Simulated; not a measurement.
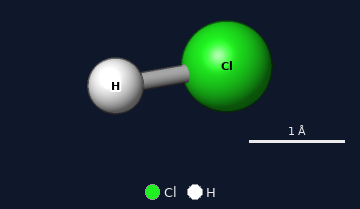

**Figure 1.** The input geometry (ball-and-stick view, seen at a tilt). Bond lengths as drawn: Cl–H 1.28 Å.

**Run report: HCl, geometry relaxation**

The run: geometry relaxation of HCl. Method and program: RKS PBE0-D4/def2-TZVP.

Input:
```yaml
crystal:
  periodic: [false, false, false]
  atoms:
    - {symbol: Cl, position_ang: [-0.730799, 0.699264, -3.018255]}
    - {symbol: H, position_ang: [-0.003980, 0.274909, -2.051843]}
basis:
  gaussian: {orbitals: def2-TZVP}
hamiltonian: {xc: pbe0, dispersion: d4}
relax: {f_tol: 0.005, max_steps: 200}
```

Hardware: 4 threads of Arm Neoverse V2, 23 GiB of memory available, shared host.

Command:
```bash
dft run in.yaml --threads 4 --pin off --events-out ev --progress --plain --max-ram 9574MiB
```

Output:
```
Functional definition: PBE0
  name "PBE0"
  cite "Adamo & Barone, J. Chem. Phys. 110, 6158 (1999) doi:10.1063/1.478522"
  cite "Perdew, Burke & Ernzerhof, Phys. Rev. Lett. 77, 3865 (1996) doi:10.1103/PhysRevLett.77.3865"
  parent pbe
  parameter a = 0.25
  parameter kappa = 0.804
  parameter beta = 0.06672455060314922
  exchange = (1 - a)*pbe_x(kappa = kappa, mu = beta*pi^2/3) + a*exact_x
  correlation = pbe_c(beta = beta)
312 factors; their error is unknown
mean field evaluation 1: about -12535.0599 eV, gradient 9.4e0 eV
mean field evaluation 2: about -12535.1416 eV, gradient 8.7e0 eV
mean field evaluation 4: about -12535.2777 eV, gradient 2.2e-1 eV
mean field evaluation 8: about -12535.3163 eV, gradient 5.6e-4 eV
mean field -12535.31634306 eV, -460.6643788650 hartree, gradient 4.2e-5 eV, S^2 0.000000; 0 other end points of the search recorded, 0 dependent functions left out
the calculation of the forces begins
reference -12535.31635842 eV, -460.6643794294 hartree; 9, 9 occupied and 34, 34 virtual orbitals, 312 factors
relax step   1: F+E_penalty+E_count = -12535.32092307 eV  Δ(F+E_penalty+E_count) = +0.000e0 eV  max|allowed force component| = 6.426e-2 eV/Å  Δτ_max = 0.0000 Å  (20 SCF iters, accepted)
these checks for a lower state are left out or cut short: starts, cluster_reference, orbital_swaps, neighbouring_geometries, increment
312 factors; their error is unknown
mean field evaluation 16: about -12535.3164 eV, gradient 9.9e-5 eV
mean field -12535.31643886 eV, -460.6643823854 hartree, gradient 6.3e-6 eV, S^2 0.000000; 0 other end points of the search recorded, 0 dependent functions left out
the calculation of the forces begins
reference -12535.31645421 eV, -460.6643829495 hartree; 9, 9 occupied and 34, 34 virtual orbitals, 312 factors
relax step   2: F+E_penalty+E_count = -12535.32101762 eV  Δ(F+E_penalty+E_count) = -9.455e-5 eV  max|allowed force component| = 2.618e-2 eV/Å  Δτ_max = 0.0008 Å  (19 SCF iters, accepted)
these checks for a lower state are left out or cut short: starts, cluster_reference, orbital_swaps, neighbouring_geometries, increment
312 factors; their error is unknown
mean field -12535.31645841 eV, -460.6643831039 hartree, gradient 6.8e-5 eV, S^2 0.000000; 0 other end points of the search recorded, 0 dependent functions left out
the calculation of the forces begins
reference -12535.31647375 eV, -460.6643836678 hartree; 9, 9 occupied and 34, 34 virtual orbitals, 312 factors
relax step   3: F+E_penalty+E_count = -12535.32103631 eV  Δ(F+E_penalty+E_count) = -1.869e-5 eV  max|allowed force component| = 1.110e-4 eV/Å  Δτ_max = 0.0005 Å  (17 SCF iters, accepted)
312 factors; their error is unknown
mean field evaluation 32: about -12535.3165 eV, gradient 8.5e-2 eV
```

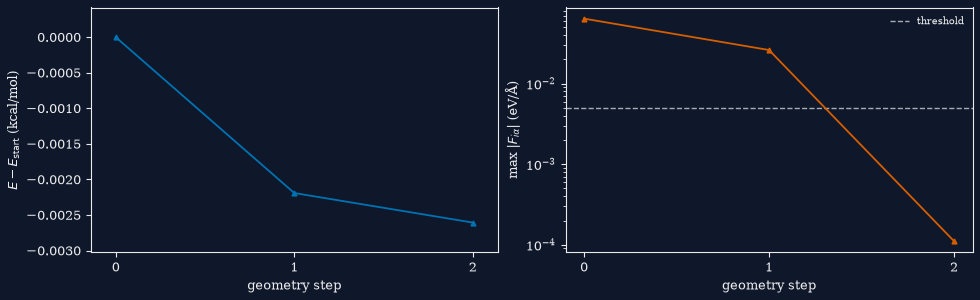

**Figure 2.** Progress of the relaxation, step by step (the first geometry is step 0 here and step 1 in the log). No atom moves by more than 0.005 Å after the best rigid fit. The energy falls by next to nothing (0.0 kcal/mol) in 2 geometry steps. The largest force component goes from 0.064 to 0.00011 eV/Å.

```
mean field -12535.31645841 eV, -460.6643831039 hartree, gradient 6.8e-5 eV, S^2 0.000000; 1 other end points of the search recorded, 0 dependent functions left out
the calculation of the forces begins
reference -12535.31647375 eV, -460.6643836678 hartree; 9, 9 occupied and 34, 34 virtual orbitals, 312 factors
Total energy: -12535.32105166 eV, -460.6645519027 hartree
Atom 0 at    -0.730046     0.698824    -3.017254 Å, force    -0.000083     0.000049    -0.000111 eV/Å
Atom 1 at    -0.004733     0.275349    -2.052844 Å, force     0.000083    -0.000049     0.000111 eV/Å
Dipole moment:     0.148942    -0.086960     0.198041 e Å
```

Trajectory as extended XYZ (Å, eV, eV/Å), 3 frames, from step=1 to step=3:
```
2
Properties=species:S:1:pos:R:3:forces:R:3 step=1 energy=-12535.32092
Cl   -0.7308    0.6993   -3.0183    0.0483  -0.0282   0.0643
H    -0.0040    0.2749   -2.0518   -0.0483   0.0282  -0.0643
2
Properties=species:S:1:pos:R:3:forces:R:3 step=2 energy=-12535.32102
Cl   -0.7304    0.6990   -3.0177    0.0197  -0.0115   0.0262
H    -0.0044    0.2752   -2.0524   -0.0197   0.0115  -0.0262
2
Properties=species:S:1:pos:R:3:forces:R:3 step=3 energy=-12535.32104
Cl   -0.7300    0.6988   -3.0173   -0.0001   0.0000  -0.0001
H    -0.0047    0.2753   -2.0528    0.0001   0.0000   0.0001
```

Key numbers:

| quantity | value |
| --- | --- |
| outcome | converged |
| total energy | −12535.3211 eV |
| mean-field energy | −12535.3165 eV |
| dispersion energy | −0.0046 eV |
| SCF solution under orbital rotations | stable |
| largest force (length of the vector) at the end | under 0.001 eV/Å |
| dipole moment | 1.26 D |
| peak memory | 0.46 GiB |

Time and hardware: the PBE0-D4/def2-TZVP relaxation behind this (2 atoms in its input) took 0.5 s of wall time on 4 threads of Arm Neoverse V2. The machine was shared with other jobs. The program was a development build.
